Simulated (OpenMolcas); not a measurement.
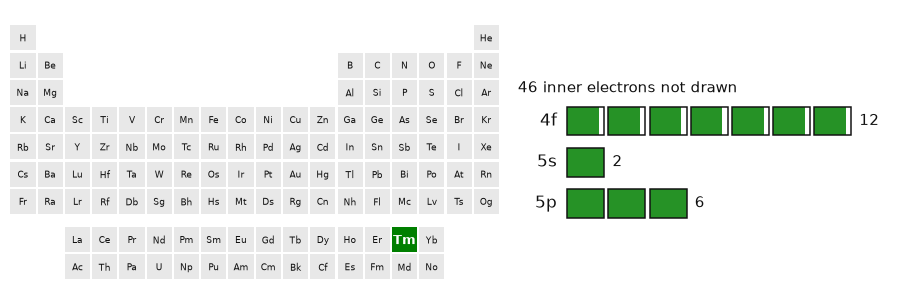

Left, the place of thulium in the periodic table; right, the outer shells of the leading configuration of the lowest level: a box for each of the 2l + 1 orbitals, shaded by the share of the shell that is filled, with the electron count at the right.

# Run report: Tm³⁺, multiconfigurational calculation (part 1 of 2)

Tm³⁺, among 8 point charges of −0.25 e at 2.24 Å, square antiprism (D4d), axial distortion 1.04, whose field is part of the energies. Computed at this level: state-averaged CASSCF, active space 12 electrons in the shell 4f, basis ANO-RCC-VDZP, DKH2 scalar Hamiltonian, spin-orbit coupling by RASSI with atomic mean-field integrals (OpenMolcas).

## Input file
```
&GATEWAY
Coord
1

Tm 0.0 0.0 0.0
Basis=ANO-RCC-VDZP
Group=NoSym
NoMove
AngMom=0.0 0.0 0.0
AMFI
XField
8 Angstrom 0
1.784817 0.739296 1.133785 -0.250000
-0.739296 1.784817 1.133785 -0.250000
-1.784817 -0.739296 1.133785 -0.250000
0.739296 -1.784817 1.133785 -0.250000
1.784817 -0.739296 -1.133785 -0.250000
0.739296 1.784817 -1.133785 -0.250000
-1.784817 0.739296 -1.133785 -0.250000
-0.739296 -1.784817 -1.133785 -0.250000
&SEWARD
&RASSCF
FileOrb=start.orb
Symmetry=1
Spin=3
nActEl=12 0 0
Inactive=27
Ras2=7
CIRoot=21 21 1
SDav=21
CIMx=300
Iter=120 100
PrWF=0.3
OrbListing=Nothing
MaxOrb=0
>>> COPY $Project.JobIph JOB001
&RASSCF
FileOrb=start.orb
Symmetry=1
Spin=1
nActEl=12 0 0
Inactive=27
Ras2=7
CIRoot=28 28 1
SDav=28
CIMx=300
Iter=120 100
PrWF=0.3
OrbListing=Nothing
MaxOrb=0
CIOnly
>>> COPY $Project.JobIph JOB002
&RASSI
NrOfJobIphs=2 21 27
1 2 3 4 5 6 7 8 9 10 11 12 13 14 15 16 17 18 19 20 21
1 2 3 4 5 6 7 8 9 10 11 12 13 14 15 16 17 18 19 20 21 22 23 24 25 26 27
IphNames
JOB001
JOB002
EJob
SpinOrbit
DIPRint=1.0
SOCoupling=1000.0
Subsets=2
Property=9
'ANGMOM' 1 'ANGMOM' 2 'ANGMOM' 3 'MLTPL  1' 1 'MLTPL  1' 2 'MLTPL  1' 3
'AMFI' 1 'AMFI' 2 'AMFI' 3
SOProperty=3
'ANGMOM' 1 'ANGMOM' 2 'ANGMOM' 3
```

The file start.orb holds starting orbitals from an earlier step. A driver script formed the levels outside the program, from RASSI's spin-orbit matrix and the active-space energies, averaged over the components of each term or state.

## The program's output (extracts)
```
--- SEWARD ---
Basis set label: TM.ANO-RCC...7S6P4D2F1G.

      Electronic valence basis set:
      ------------------
      Associated Effective Charge  69.000000 au
      Associated Actual Charge     69.000000 au
      Nuclear Model: Point charge

      Shell  nPrim  nBasis  Cartesian Spherical Contaminant
         s      25       7        X
         p      22       6        X
         d      15       4                 X
         f      11       2                 X
         g       4       1                 X
                  Relativistic Douglas-Kroll-Hess integrals:
                    - DKH order of Hamiltonian: 2
                    - DKH order of Properties : 0
                  Atomic mean-field integrals
--- RASSCF ---
Wave function specifications:
      -----------------------------

      Number of closed shell electrons          54
      Number of electrons in active shells      12
      Max number of holes in RAS1 space          0
      Max nr of electrons in RAS3 space          0
      Number of inactive orbitals               27
      Number of active orbitals                  7
      Number of secondary orbitals              34
      Spin quantum number                      1.0
      State symmetry                             1
Orbital specifications:
      -----------------------

      Symmetry species                           1
                                                 a
      Frozen orbitals                            0
      Inactive orbitals                         27
      Active orbitals                            7
      RAS1 orbitals                              0
      RAS2 orbitals                              7
      RAS3 orbitals                              0
      Secondary orbitals                        34
      Deleted orbitals                           0
      Number of basis functions                 68
      Number of CSFs                            21
      Number of root(s) required                21
      Iter CI   SX   CI       RASSCF       Energy    max ROT     max BLB   max BLB  Level Ln srch  Step   QN
          iter iter root      energy       change     param      element    value   shift minimum  type update
 Nr of preliminary CI iterations:   1
      Total energies have been shifted. Add               -13000.00 au
        1   1    7    0  -554.58766934    0.00E+00  -6.45E-02   34  59 1  4.28E-01*  0.03   0.00    SX    NO
        2   1    8    0  -554.61419185   -2.65E-02*  7.30E-02   31  56 1 -4.37E-01*  0.00   0.00    SX    NO
        3   1    7    0  -554.57998020    3.42E-02*  7.53E-02   29  54 1  5.04E-01*  0.02   0.00    SX    NO
        4   1    8    0  -554.58368301   -3.70E-03*  7.87E-02   31  56 1 -4.76E-01*  0.00   0.00    SX    NO
        5   1    7    0  -554.54996270    3.37E-02*  2.45E-02   31  56 1  5.48E-01*  0.04   0.48    LS   YES
        6   1    7    0  -554.72216151   -1.72E-01*  2.96E-02   31  56 1  2.16E-01*  0.00   1.66    SX   YES
        7   1    8    0  -554.73384941   -1.17E-02*  2.49E-02   31  56 1 -1.68E-01*  0.00   0.55    SX   YES
        8   1    7    0  -554.73768812   -3.84E-03*  2.26E-02   31  56 1  1.55E-01*  0.00   0.53    SX   YES
        9   1    7    0  -554.74068067   -2.99E-03*  2.10E-02   31  56 1 -1.38E-01*  0.00   0.52    SX   YES
       10   1    7    0  -554.74181074   -1.13E-03*  2.00E-02   31  56 1  1.34E-01*  0.00   0.51    SX   YES
       11   1    7    0  -554.74315724   -1.35E-03*  1.93E-02   31  56 1 -1.25E-01*  0.00   0.51    SX   YES
       12   1    7    0  -554.74355375   -3.97E-04*  1.87E-02   31  56 1  1.24E-01*  0.00   0.51    SX   YES
       13   1    7    0  -554.74432469   -7.71E-04*  1.83E-02   31  56 1 -1.18E-01*  0.00   0.51    SX   YES
       14   1    7    0  -554.74443098   -1.06E-04*  1.81E-02   31  56 1  1.19E-01*  0.00   0.50    SX   YES
       15   1    7    0  -554.74494372   -5.13E-04*  1.78E-02   31  56 1 -1.15E-01*  0.00   0.51    SX   YES
       16   1    7    0  -554.74491204    3.17E-05*  1.28E-02   31  56 1  1.16E-01*  0.00   0.50    SX   YES
       17   1    7    0  -554.75261843   -7.71E-03*  3.85E-03   31  56 1 -4.96E-02*  0.00   0.70    QN   YES
       18   1    5    0  -554.75438252   -1.76E-03*  2.96E-05   27  42 1  1.73E-04*  0.00   1.00    QN   YES
       19   1    4    0  -554.75438255   -3.49E-08*  4.25E-06   27  42 1  2.26E-05   0.00   1.15    QN   YES
       20   1    3    0  -554.75438255   -6.82E-10   8.26E-07   29  47 1 -1.34E-06   0.00   1.02    QN   YES
      Convergence after 20 iterations
       21   1    3    0  -554.75438255   -1.46E-11   8.26E-07   29  47 1 -6.41E-07   0.00   1.02    QN   YES
      Natural orbitals and occupation numbers for root  1
      sym 1:   1.500000   1.500000   2.000000   2.000000   2.000000   1.500000   1.500000
      Natural orbitals and occupation numbers for root  2
      sym 1:   1.500000   1.500000   2.000000   2.000000   2.000000   1.500000   1.500000
      Natural orbitals and occupation numbers for root  3
      sym 1:   1.500000   2.000000   1.500000   2.000000   1.500000   2.000000   1.500000
::    RASSCF root number  1 Total energy: -13554.79127990
::    RASSCF root number  2 Total energy: -13554.79127990
::    RASSCF root number  3 Total energy: -13554.79070557
::    RASSCF root number  4 Total energy: -13554.79070556
::    RASSCF root number  5 Total energy: -13554.79047432
::    RASSCF root number  6 Total energy: -13554.79047432
::    RASSCF root number  7 Total energy: -13554.79034382
::    RASSCF root number  8 Total energy: -13554.79034382
::    RASSCF root number  9 Total energy: -13554.79025917
::    RASSCF root number 10 Total energy: -13554.79025917
::    RASSCF root number 11 Total energy: -13554.79022861
::    RASSCF root number 12 Total energy: -13554.75458076
::    RASSCF root number 13 Total energy: -13554.75453607
::    RASSCF root number 14 Total energy: -13554.75453607
::    RASSCF root number 15 Total energy: -13554.75434151
::    RASSCF root number 16 Total energy: -13554.75434151
::    RASSCF root number 17 Total energy: -13554.75416256
::    RASSCF root number 18 Total energy: -13554.75416256
::    RASSCF root number 19 Total energy: -13554.62236929
::    RASSCF root number 20 Total energy: -13554.62132457
::    RASSCF root number 21 Total energy: -13554.62132457
--- RASSCF ---
Wave function specifications:
      -----------------------------

      Number of closed shell electrons          54
      Number of electrons in active shells      12
      Max number of holes in RAS1 space          0
      Max nr of electrons in RAS3 space          0
      Number of inactive orbitals               27
      Number of active orbitals                  7
      Number of secondary orbitals              34
      Spin quantum number                      0.0
      State symmetry                             1
Orbital specifications:
      -----------------------

      Symmetry species                           1
                                                 a
      Frozen orbitals                            0
      Inactive orbitals                         27
      Active orbitals                            7
      RAS1 orbitals                              0
      RAS2 orbitals                              7
      RAS3 orbitals                              0
      Secondary orbitals                        34
      Deleted orbitals                           0
      Number of basis functions                 68
      Number of CSFs                            28
      Number of root(s) required                28
      Iter CI   SX   CI       RASSCF       Energy    max ROT     max BLB   max BLB  Level Ln srch  Step   QN
          iter iter root      energy       change     param      element    value   shift minimum  type update
 Nr of preliminary CI iterations:   1
        1   1    0    0-13554.66938434    0.00E+00   0.00E+00   34  59 1 -8.00E-03*  0.00   0.00    SX    NO
      Natural orbitals and occupation numbers for root  1
      sym 1:   1.727669   1.544658   1.727670   2.000000   1.727670   1.544664   1.727669
      Natural orbitals and occupation numbers for root  2
      sym 1:   1.727669   1.544662   1.727669   2.000000   1.727669   1.544662   1.727669
      Natural orbitals and occupation numbers for root  3
      sym 1:   1.879959   1.362036   1.987262   1.541494   1.987262   1.362030   1.879959
::    RASSCF root number  1 Total energy: -13554.74964595
::    RASSCF root number  2 Total energy: -13554.74964586
::    RASSCF root number  3 Total energy: -13554.74955887
::    RASSCF root number  4 Total energy: -13554.74947181
::    RASSCF root number  5 Total energy: -13554.74947181
::    RASSCF root number  6 Total energy: -13554.74937219
::    RASSCF root number  7 Total energy: -13554.74937219
::    RASSCF root number  8 Total energy: -13554.74932784
::    RASSCF root number  9 Total energy: -13554.74932784
::    RASSCF root number 10 Total energy: -13554.66335512
::    RASSCF root number 11 Total energy: -13554.66333824
::    RASSCF root number 12 Total energy: -13554.66333824
::    RASSCF root number 13 Total energy: -13554.66262785
::    RASSCF root number 14 Total energy: -13554.66262785
::    RASSCF root number 15 Total energy: -13554.63704324
::    RASSCF root number 16 Total energy: -13554.63704324
::    RASSCF root number 17 Total energy: -13554.63665605
::    RASSCF root number 18 Total energy: -13554.63665605
::    RASSCF root number 19 Total energy: -13554.63620257
::    RASSCF root number 20 Total energy: -13554.63620251
::    RASSCF root number 21 Total energy: -13554.63578004
::    RASSCF root number 22 Total energy: -13554.63578004
::    RASSCF root number 23 Total energy: -13554.63544654
::    RASSCF root number 24 Total energy: -13554.63544654
::    RASSCF root number 25 Total energy: -13554.63523587
::    RASSCF root number 26 Total energy: -13554.63523587
::    RASSCF root number 27 Total energy: -13554.63516402
::    RASSCF root number 28 Total energy: -13554.41438733
```

(Continued in part 2.) Outcome of the run: converged.

Run time: the OpenMolcas run behind this needed 18 s of wall time on one thread (processor not recorded).
